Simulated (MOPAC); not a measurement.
# C13H9N (acridine): PM6-DH+

Aim: a structure relaxation of C13H9N (acridine). 

The calculation is run with MOPAC 23.2.5.

13 further runs of the same task are left out: 13 set aside as unsound or not needed.

**Measured values to compare with.**

CRC Handbook of Chemistry and Physics quotes, for the gas at 298.15 K: heat of formation 65.5 kcal/mol.

The results are compared with them further down.

## 1. Starting point

C13H9N has 23 atoms, charge 0, and is taken as a singlet. SMILES: `c1ccc2nc3ccccc3cc2c1`. All atoms were displaced at random from a relaxed shape. The run starts from this shape.

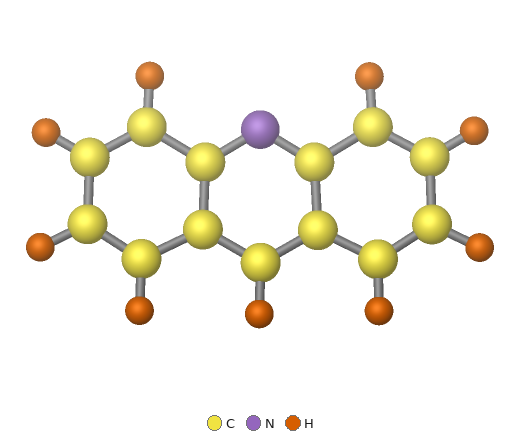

The structure, seen from a chosen angle (carbon yellow, nitrogen purple, hydrogen orange).

## 2. A structure relaxation at PM6-DH+

The input, mol.mop:

```
PM6-DH+ CYCLES=300 PRECISE GNORM=0.05 DISP BONDS AUX(PRECISION=6) T=10M THREADS=1
optimise of C13H9N
c1ccc2nc3ccccc3cc2c1
C     -0.458771 +1    -3.613326 +1     0.001475 +1
C     -1.741293 +1    -3.187586 +1     0.399326 +1
C     -2.024284 +1    -1.865168 +1     0.505018 +1
C     -1.005285 +1    -0.888193 +1     0.252429 +1
N     -1.328102 +1     0.403980 +1     0.406809 +1
C     -0.391546 +1     1.305930 +1     0.151864 +1
C     -0.745038 +1     2.684060 +1     0.316629 +1
C      0.163158 +1     3.656061 +1     0.093262 +1
C      1.492984 +1     3.318481 +1    -0.290665 +1
C      1.859231 +1     2.032944 +1    -0.467388 +1
C      0.951186 +1     0.989885 +1    -0.246583 +1
C      1.269814 +1    -0.349341 +1    -0.374265 +1
C      0.290670 +1    -1.321155 +1    -0.140705 +1
C      0.517468 +1    -2.724431 +1    -0.257841 +1
H     -0.280269 +1    -4.692417 +1    -0.096555 +1
H     -2.485034 +1    -3.922833 +1     0.562935 +1
H     -2.997258 +1    -1.513097 +1     0.812485 +1
H     -1.755587 +1     2.903711 +1     0.604461 +1
H     -0.101562 +1     4.700518 +1     0.203364 +1
H      2.211656 +1     4.144310 +1    -0.468550 +1
H      2.871119 +1     1.759115 +1    -0.770718 +1
H      2.262545 +1    -0.668092 +1    -0.666500 +1
H      1.513519 +1    -3.059253 +1    -0.562103 +1
```

On the command line:

```sh
$ mopac mol.mop
```

mol.out:

```text
MOPAC v23.2.5
PM6-DH+ CALCULATION RESULTS

 *  PM6-DH+    - CORRECT DISPERSION AND HYDROGEN BOND TERMS USING PM6-DH+
 *  PRECISE    - TIGHTER CRITERIA TO BE USED
 *  THREADS=1  - MULTI-THREADING NOT USED
 *  CYCLES=    - DO A MAXIMUM OF 300 STEPS
 *  GNORM      - EXIT WHEN GRADIENT NORM DROPS BELOW 0.050
 *  AUX        - OUTPUT AUXILIARY INFORMATION
 *  DISP       - PRINT DISPERSION AND HYDROGEN BOND ENERGIES
 *  BONDS      - FINAL BOND-ORDER MATRIX TO BE PRINTED
PM6-DH+ CYCLES=300 PRECISE GNORM=0.05 DISP BONDS AUX(PRECISION=6) T=10M THREADS=1
 optimise of C13H9N
 c1ccc2nc3ccccc3cc2c1
   ATOM   CHEMICAL          X               Y               Z
  NUMBER   SYMBOL      (ANGSTROMS)     (ANGSTROMS)     (ANGSTROMS)

     1       C         -0.45877100  *  -3.61332600  *   0.00147500  *
     2       C         -1.74129300  *  -3.18758600  *   0.39932600  *
     3       C         -2.02428400  *  -1.86516800  *   0.50501800  *
     4       C         -1.00528500  *  -0.88819300  *   0.25242900  *
     5       N         -1.32810200  *   0.40398000  *   0.40680900  *
     6       C         -0.39154600  *   1.30593000  *   0.15186400  *
     7       C         -0.74503800  *   2.68406000  *   0.31662900  *
     8       C          0.16315800  *   3.65606100  *   0.09326200  *
     9       C          1.49298400  *   3.31848100  *  -0.29066500  *
    10       C          1.85923100  *   2.03294400  *  -0.46738800  *
[... 9 lines of this table left out ...]
    20       H          2.21165600  *   4.14431000  *  -0.46855000  *
    21       H          2.87111900  *   1.75911500  *  -0.77071800  *
    22       H          2.26254500  *  -0.66809200  *  -0.66650000  *
    23       H          1.51351900  *  -3.05925300  *  -0.56210300  *

          CARTESIAN COORDINATES

    NO.       ATOM           X           Y           Z

     1         C         -0.4588     -3.6133      0.0015
     2         C         -1.7413     -3.1876      0.3993
     3         C         -2.0243     -1.8652      0.5050
     4         C         -1.0053     -0.8882      0.2524
     5         N         -1.3281      0.4040      0.4068
     6         C         -0.3915      1.3059      0.1519
     7         C         -0.7450      2.6841      0.3166
     8         C          0.1632      3.6561      0.0933
     9         C          1.4930      3.3185     -0.2907
    10         C          1.8592      2.0329     -0.4674
[... 9 lines of this table left out ...]
    20         H          2.2117      4.1443     -0.4686
    21         H          2.8711      1.7591     -0.7707
    22         H          2.2625     -0.6681     -0.6665
    23         H          1.5135     -3.0593     -0.5621

 "Third-Generation Hydrogen-Bonding Corrections for Semiempirical QM Methods and Force Fields"

           Empirical Formula: C13 H9 N  =    23 atoms

      MOLECULAR POINT GROUP   :   C2v

      RHF CALCULATION, NO. OF DOUBLY OCCUPIED LEVELS = 33

          Geometry optimization using EF

          DIAGONAL MATRIX USED AS START HESSIAN

 CYCLE:     1 TIME:   0.023 TIME LEFT: 10.00M  GRAD.:   104.384 HEAT:  73.35444
 CYCLE:     2 TIME:   0.023 TIME LEFT: 10.00M  GRAD.:    92.277 HEAT:  71.10607
 CYCLE:     3 TIME:   0.016 TIME LEFT: 10.00M  GRAD.:    63.380 HEAT:  69.23844
 CYCLE:     4 TIME:   0.023 TIME LEFT: 10.00M  GRAD.:    36.450 HEAT:  68.20649
 CYCLE:     5 TIME:   0.027 TIME LEFT: 10.00M  GRAD.:    32.078 HEAT:  68.00270
 CYCLE:     6 TIME:   0.012 TIME LEFT: 10.00M  GRAD.:    21.993 HEAT:  67.78862
 CYCLE:     7 TIME:   0.012 TIME LEFT: 10.00M  GRAD.:    27.357 HEAT:  67.75008
 CYCLE:     8 TIME:   0.012 TIME LEFT: 10.00M  GRAD.:    17.109 HEAT:  67.58935
 CYCLE:     9 TIME:   0.023 TIME LEFT: 10.00M  GRAD.:    10.178 HEAT:  67.50838
 CYCLE:    10 TIME:   0.020 TIME LEFT: 10.00M  GRAD.:     9.299 HEAT:  67.48333
 CYCLE:    11 TIME:   0.012 TIME LEFT: 10.00M  GRAD.:     6.621 HEAT:  67.45188
 CYCLE:    12 TIME:   0.008 TIME LEFT: 10.00M  GRAD.:     8.695 HEAT:  67.43506
 CYCLE:    13 TIME:   0.012 TIME LEFT: 10.00M  GRAD.:     4.990 HEAT:  67.40459
 CYCLE:    14 TIME:   0.020 TIME LEFT: 10.00M  GRAD.:     8.403 HEAT:  67.40407
 CYCLE:    15 TIME:   0.012 TIME LEFT: 10.00M  GRAD.:     5.321 HEAT:  67.39313
 CYCLE:    16 TIME:   0.012 TIME LEFT: 10.00M  GRAD.:     6.091 HEAT:  67.39268
 CYCLE:    17 TIME:   0.008 TIME LEFT: 10.00M  GRAD.:     4.110 HEAT:  67.38557
 CYCLE:    18 TIME:   0.012 TIME LEFT: 10.00M  GRAD.:     5.011 HEAT:  67.38644
 CYCLE:    19 TIME:   0.012 TIME LEFT: 10.00M  GRAD.:     2.552 HEAT:  67.37968
 CYCLE:    20 TIME:   0.016 TIME LEFT:  9.99M  GRAD.:     3.609 HEAT:  67.38012
 CYCLE:    21 TIME:   0.012 TIME LEFT:  9.99M  GRAD.:     1.849 HEAT:  67.37542
 CYCLE:    22 TIME:   0.016 TIME LEFT:  9.99M  GRAD.:     3.090 HEAT:  67.37565
 CYCLE:    23 TIME:   0.012 TIME LEFT:  9.99M  GRAD.:     1.361 HEAT:  67.37055
 CYCLE:    24 TIME:   0.016 TIME LEFT:  9.99M  GRAD.:     2.051 HEAT:  67.36850
 CYCLE:    25 TIME:   0.012 TIME LEFT:  9.99M  GRAD.:     2.469 HEAT:  67.36594
 CYCLE:    26 TIME:   0.012 TIME LEFT:  9.99M  GRAD.:     2.163 HEAT:  67.36460
 CYCLE:    27 TIME:   0.012 TIME LEFT:  9.99M  GRAD.:     1.007 HEAT:  67.36296
 CYCLE:    28 TIME:   0.012 TIME LEFT:  9.99M  GRAD.:     0.998 HEAT:  67.36256
 CYCLE:    29 TIME:   0.012 TIME LEFT:  9.99M  GRAD.:     0.534 HEAT:  67.36213
 CYCLE:    30 TIME:   0.012 TIME LEFT:  9.99M  GRAD.:     0.597 HEAT:  67.36196
 CYCLE:    31 TIME:   0.012 TIME LEFT:  9.99M  GRAD.:     0.354 HEAT:  67.36176
 CYCLE:    32 TIME:   0.012 TIME LEFT:  9.99M  GRAD.:     0.380 HEAT:  67.36169
 CYCLE:    33 TIME:   0.008 TIME LEFT:  9.99M  GRAD.:     0.222 HEAT:  67.36160
 CYCLE:    34 TIME:   0.012 TIME LEFT:  9.99M  GRAD.:     0.284 HEAT:  67.36149
 CYCLE:    35 TIME:   0.012 TIME LEFT:  9.99M  GRAD.:     0.275 HEAT:  67.36136
 CYCLE:    36 TIME:   0.012 TIME LEFT:  9.99M  GRAD.:     0.221 HEAT:  67.36127
 CYCLE:    37 TIME:   0.012 TIME LEFT:  9.99M  GRAD.:     0.271 HEAT:  67.36120
 CYCLE:    38 TIME:   0.012 TIME LEFT:  9.99M  GRAD.:     0.328 HEAT:  67.36112
 CYCLE:    39 TIME:   0.008 TIME LEFT:  9.99M  GRAD.:     0.234 HEAT:  67.36103
 CYCLE:    40 TIME:   0.012 TIME LEFT:  9.99M  GRAD.:     0.191 HEAT:  67.36091
 CYCLE:    41 TIME:   0.012 TIME LEFT:  9.99M  GRAD.:     0.316 HEAT:  67.36078
 CYCLE:    42 TIME:   0.012 TIME LEFT:  9.99M  GRAD.:     0.236 HEAT:  67.36072
 CYCLE:    43 TIME:   0.012 TIME LEFT:  9.99M  GRAD.:     0.115 HEAT:  67.36066
 CYCLE:    44 TIME:   0.008 TIME LEFT:  9.99M  GRAD.:     0.088 HEAT:  67.36064
 CYCLE:    45 TIME:   0.012 TIME LEFT:  9.99M  GRAD.:     0.073 HEAT:  67.36063
 CYCLE:    46 TIME:   0.008 TIME LEFT:  9.99M  GRAD.:     0.046 HEAT:  67.36062

     GRADIENT =  0.04609 IS LESS THAN CUTOFF =  0.05000

 -------------------------------------------------------------------------------
 PM6-DH+ CYCLES=300 PRECISE GNORM=0.05 DISP BONDS AUX(PRECISION=6) T=10M THREADS=1
 optimise of C13H9N
 c1ccc2nc3ccccc3cc2c1

     GEOMETRY OPTIMISED USING EIGENVECTOR FOLLOWING (EF).
     SCF FIELD WAS ACHIEVED

                              PM6-DH+ CALCULATION

          FINAL HEAT OF FORMATION =         67.36062 KCAL/MOL =     281.83684 KJ/MOL

          TOTAL ENERGY            =     -43637.25258 KCAL/MOL = ELECTRONIC ENERGY + CORE-CORE REPULSION
          ENERGY OF ATOMS         =      43708.16336 KCAL/MOL
                              SUM =         70.91079 KCAL/MOL
          DISPERSION ENERGY       =         -3.55017 KCAL/MOL
                              SUM =         67.36062 KCAL/MOL = FINAL HEAT OF FORMATION

          TOTAL ENERGY            =      -1892.29037 EV
          ELECTRONIC ENERGY       =     -11164.98818 EV
          CORE-CORE REPULSION     =       9272.69781 EV
          COSMO AREA              =        210.22 SQUARE ANGSTROMS
          COSMO VOLUME            =        218.22 CUBIC ANGSTROMS

          GRADIENT NORM           =          0.04609          =       0.00961 PER ATOM
          IONIZATION POTENTIAL    =          8.843435 EV
          HOMO LUMO ENERGIES (EV) =         -8.843 -1.205
          NO. OF FILLED LEVELS    =         33
          MOLECULAR WEIGHT        =        179.2208         POINT GROUP:  C2v

          MOLECULAR DIMENSIONS (Angstroms)

            Atom       Atom       Distance
            H    19    H    15     9.49786
            H    21    H    17     6.10451
            H    22    H    18     0.00179

          SCF CALCULATIONS        =         53

          WALL-CLOCK TIME         =      0.633 SECONDS
          COMPUTATION TIME        =      0.621 SECONDS

   ATOM   CHEMICAL          X               Y               Z
  NUMBER   SYMBOL      (ANGSTROMS)     (ANGSTROMS)     (ANGSTROMS)

     1       C         -0.44395212  *  -3.66019405  *  -0.01063483  *
     2       C         -1.75927805  *  -3.22831293  *   0.38628414  *
     3       C         -2.05019103  *  -1.90591576  *   0.52044928  *
     4       C         -1.02979858  *  -0.90955659  *   0.26311467  *
     5       N         -1.35489843  *   0.40389820  *   0.40659039  *
     6       C         -0.39894799  *   1.34178420  *   0.16582457  *
     7       C         -0.74845315  *   2.73979389  *   0.31936274  *
     8       C          0.18335045  *   3.70365219  *   0.08679688  *
     9       C          1.52282845  *   3.35704142  *  -0.31299511  *
    10       C          1.88908862  *   2.05408379  *  -0.46793453  *
[... 9 lines of this table left out ...]
    20       H          2.22988605  *   4.16713361  *  -0.48663427  *
    21       H          2.89907212  *   1.77986025  *  -0.77006652  *
    22       H          2.26570868  *  -0.65756037  *  -0.67899262  *
    23       H          1.53998194  *  -3.06832356  *  -0.56194203  *

                             CARTESIAN COORDINATES

   1    C       -0.443952119    -3.660194054    -0.010634833
   2    C       -1.759278047    -3.228312929     0.386284136
   3    C       -2.050191032    -1.905915760     0.520449277
   4    C       -1.029798583    -0.909556586     0.263114670
   5    N       -1.354898428     0.403898204     0.406590390
   6    C       -0.398947987     1.341784197     0.165824568
   7    C       -0.748453148     2.739793887     0.319362739
   8    C        0.183350455     3.703652194     0.086796883
   9    C        1.522828452     3.357041420    -0.312995108
  10    C        1.889088623     2.054083789    -0.467934533
[... 9 lines of this table left out ...]
  20    H        2.229886051     4.167133606    -0.486634272
  21    H        2.899072115     1.779860254    -0.770066516
  22    H        2.265708682    -0.657560374    -0.678992618
  23    H        1.539981944    -3.068323561    -0.561942034

           Empirical Formula: C13 H9 N  =    23 atoms

      MOLECULAR POINT GROUP   :   C2v

                  EIGENVALUES
 -31.98045 -29.88399 -29.27335 -27.91890 -26.52844 -25.76178 -25.31861 -22.93783
 -22.31425 -21.48523 -20.82369 -18.95985 -18.20902 -17.11830 -16.34218 -15.84587
 -15.41412 -15.06355 -14.93316 -14.60420 -14.25210 -14.06900 -13.29637 -13.11973
 -12.59808 -12.33002 -12.14821 -11.94200 -11.39418 -10.10646 -10.09744  -9.33328
  -8.84343  -1.20483  -0.45420   0.21511   0.99101   1.16380   2.16168   2.89213
   3.06164   3.49731   3.79702   3.85638   4.02199   4.18696   4.31842   4.45247
   4.45531   4.82167   4.89260   5.03986   5.14362   5.36994   5.50079   5.56339
   5.57379   5.66786   5.81295   5.91502   5.96203   6.00230   6.02544   6.14175
   6.28193

              NET ATOMIC CHARGES AND DIPOLE CONTRIBUTIONS

  ATOM NO.   TYPE          CHARGE      No. of ELECS.   s-Pop       p-Pop
    1          C          -0.154744        4.1547     1.10693     3.04781
    2          C          -0.118720        4.1187     1.10769     3.01103
    3          C          -0.168172        4.1682     1.11258     3.05559
    4          C           0.178166        3.8218     1.08886     2.73298
    5          N          -0.344818        5.3448     1.70949     3.63533
    6          C           0.178171        3.8218     1.08886     2.73297
    7          C          -0.168168        4.1682     1.11259     3.05558
    8          C          -0.118711        4.1187     1.10769     3.01102
    9          C          -0.154753        4.1548     1.10693     3.04783
   10          C          -0.129803        4.1298     1.10569     3.02411
[... 9 lines of this table left out ...]
   20          H           0.150871        0.8491     0.84913
   21          H           0.149900        0.8501     0.85010
   22          H           0.156920        0.8431     0.84308
   23          H           0.149896        0.8501     0.85010
 DIPOLE           X         Y         Z       TOTAL
 POINT-CHG.     1.165    -0.342    -0.350     1.264
 HYBRID         0.874    -0.256    -0.262     0.948
 SUM            2.040    -0.598    -0.612     2.212

          ATOMIC ORBITAL ELECTRON POPULATIONS

     Atom    s        px        py        pz
    1  C   1.10693   0.97940   1.06427   1.00413
    2  C   1.10769   1.01378   1.01850   0.97874
    3  C   1.11258   1.06421   0.97638   1.01500
    4  C   1.08886   0.92953   0.89368   0.90977
    5  N   1.70949   1.36757   1.06999   1.19776
    6  C   1.08886   0.89167   0.93329   0.90801
    7  C   1.11259   1.07282   0.96738   1.01538
    8  C   1.10769   0.97357   1.06057   0.97687
    9  C   1.10693   1.01605   1.02594   1.00584
   10  C   1.10569   1.04837   0.97466   1.00108
   11  C   1.09362   0.99227   0.96647   1.03382
   12  C   1.11237   1.05639   0.97566   0.95975
   13  C   1.09362   0.98657   0.97242   1.03356
   14  C   1.10569   1.05478   0.96793   1.00140
   15  H   0.84912
   16  H   0.85000
   17  H   0.82531
   18  H   0.82531
   19  H   0.85000
   20  H   0.84913
   21  H   0.85010
   22  H   0.84308
   23  H   0.85010

          BONDING CONTRIBUTION OF EACH M.O.

  1.6224  1.8930  1.8403  1.8387  1.9070  1.8895  1.8734  1.9063  1.9713  1.8121
  1.9320  1.9386  2.0264  1.9452  1.9674  2.0190  2.0421  1.9258  1.9765  2.0249
  2.0584  1.9514  2.0286  2.0157  1.8118  2.0528  2.0587  1.9330  2.0130  2.0039
  1.1420  2.0375  1.9644 -2.0183 -1.9514 -1.9937 -1.9990 -2.0068 -1.9815 -1.9936
 -1.9579 -1.9292 -2.0358 -1.9901 -1.9730 -2.0215 -2.0063 -1.9350 -1.9944 -1.9893
 -1.9932 -1.9918 -1.9847 -2.0179 -1.9904 -1.9694 -1.9499 -1.9707 -1.9781 -1.9862
 -1.9676 -1.9710 -1.9698 -1.9627 -1.9432

            (VALENCIES)   BOND ORDERS

     1  C     (3.973)    14  C 1.731     2  C 1.172    15  H 0.963     4  C 0.041    12  C 0.035     6  C 0.015

     2  C     (3.973)     3  C 1.734     1  C 1.172    16  H 0.962    13  C 0.042     5  N 0.029    11  C 0.014

     3  C     (3.966)     2  C 1.734     4  C 1.131    17  H 0.954    14  C 0.093     6  C 0.024    12  C 0.010

     4  C     (3.961)     5  N 1.391    13  C 1.249     3  C 1.131    11  C 0.074     1  C 0.041     7  C 0.024
                          9  C 0.015

     5  N     (3.007)     4  C 1.391     6  C 1.391    12  C 0.099     8  C 0.029     2  C 0.029    13  C 0.019
                         11  C 0.019

     6  C     (3.961)     5  N 1.391    11  C 1.249     7  C 1.131    13  C 0.074     9  C 0.041     3  C 0.024
                          1  C 0.015

     7  C     (3.966)     8  C 1.734     6  C 1.131    18  H 0.954    10  C 0.093     4  C 0.024    12  C 0.010

     8  C     (3.973)     7  C 1.734     9  C 1.172    19  H 0.962    11  C 0.042     5  N 0.029    13  C 0.014

     9  C     (3.973)    10  C 1.731     8  C 1.172    20  H 0.963     6  C 0.041    12  C 0.035     4  C 0.015

    10  C     (3.973)     9  C 1.731    11  C 1.149    21  H 0.962     7  C 0.093    13  C 0.016

    11  C     (3.988)    12  C 1.402     6  C 1.249    10  C 1.149     4  C 0.074     8  C 0.042     5  N 0.019
                         14  C 0.016     2  C 0.014
[... 22 lines of this table left out ...]

    22  H     (0.975)    12  C 0.959

    23  H     (0.978)    14  C 0.962

 *                    *
 * JOB ENDED NORMALLY *
 *                    *

 TOTAL JOB TIME:             0.64 SECONDS

 == MOPAC DONE ==
```

Wall time 0.67 s (1 thread of Arm Neoverse N1, shared host).

The path in brief:

```csv
step,energy from the first frame kept (eV),largest force (eV/Å)
0,0.0000,1.7104
2,-0.1785,1.0125
4,-0.2321,0.7768
6,-0.2430,0.5313
8,-0.2535,0.1712
10,-0.2560,0.1217
12,-0.2580,0.1071
14,-0.2585,0.0984
16,-0.2588,0.1011
18,-0.2591,0.0440
20,-0.2593,0.0467
22,-0.2595,0.0233
24,-0.2597,0.0521
26,-0.2598,0.0201
28,-0.2599,0.0086
30,-0.2599,0.0080
32,-0.2599,0.0035
34,-0.2599,0.0045
36,-0.2599,0.0045
38,-0.2599,0.0030
40,-0.2599,0.0053
42,-0.2599,0.0020
44,-0.2599,0.0012
45,-0.2599,0.0007
```

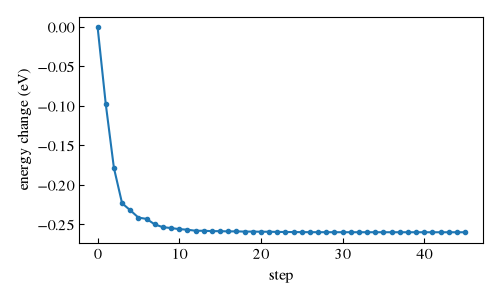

Energy along the run.

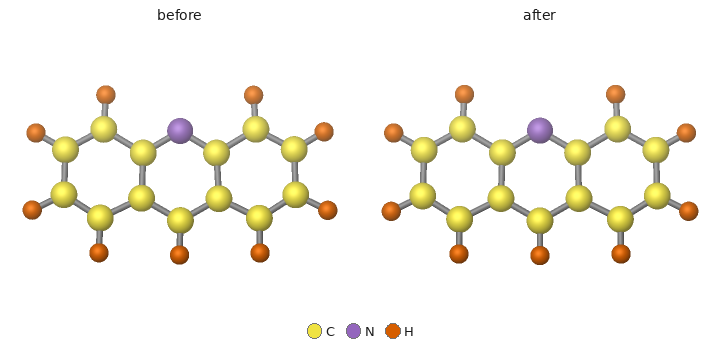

Before and after, at one scale.

After the run. Some bond lengths: C1–C2 1.440 Å, C2–C3 1.361 Å, C3–C4 1.449 Å, C4–N5 1.361 Å, N5–C6 1.361 Å, C6–C7 1.449 Å, C7–C8 1.361 Å, C8–C9 1.440 Å, C9–C10 1.362 Å, C6–C11 1.440 Å, C10–C11 1.442 Å, C11–C12 1.401 Å, C4–C13 1.440 Å, C12–C13 1.401 Å, C1–C14 1.362 Å, C13–C14 1.442 Å. Some angles: C1–C2–C3 120.9°, C2–C1–C14 120.8°, C2–C3–C4 120.0°, C3–C4–N5 118.5°, C3–C4–C13 119.1°, N5–C4–C13 122.4°, C4–N5–C6 118.6°, N5–C6–C7 118.5°, N5–C6–C11 122.4°, C7–C6–C11 119.1°.

## 3. Summary of results

At PM6-DH+:

```
               quantity          value
total energy at the end   -69.54039 Eh
          dipole moment         2.21 D
            HOMO energy       -8.84 eV
            LUMO energy       -1.21 eV
          HOMO–LUMO gap        7.64 eV
      dispersion energy  -14.85 kJ/mol
      heat of formation  67.4 kcal/mol
```

**Reading.** At the final geometry: Some bond lengths: C1–C2 1.440 Å, C2–C3 1.361 Å, C3–C4 1.449 Å, C4–N5 1.361 Å, N5–C6 1.361 Å, C6–C7 1.449 Å, C7–C8 1.361 Å, C8–C9 1.440 Å, C9–C10 1.362 Å, C6–C11 1.440 Å, C10–C11 1.442 Å, C11–C12 1.401 Å, C4–C13 1.440 Å, C12–C13 1.401 Å, C1–C14 1.362 Å, C13–C14 1.442 Å. Some angles: C1–C2–C3 120.9°, C2–C1–C14 120.8°, C2–C3–C4 120.0°, C3–C4–N5 118.5°, C3–C4–C13 119.1°, N5–C4–C13 122.4°, C4–N5–C6 118.6°, N5–C6–C7 118.5°, N5–C6–C11 122.4°, C7–C6–C11 119.1°. The optimisation took 45 steps and changed the energy by -0.260 eV. The measured heat of formation at 298 K is 65.5 kcal/mol (CRC Handbook of Chemistry and Physics); the method is off by +1.9 kcal/mol.
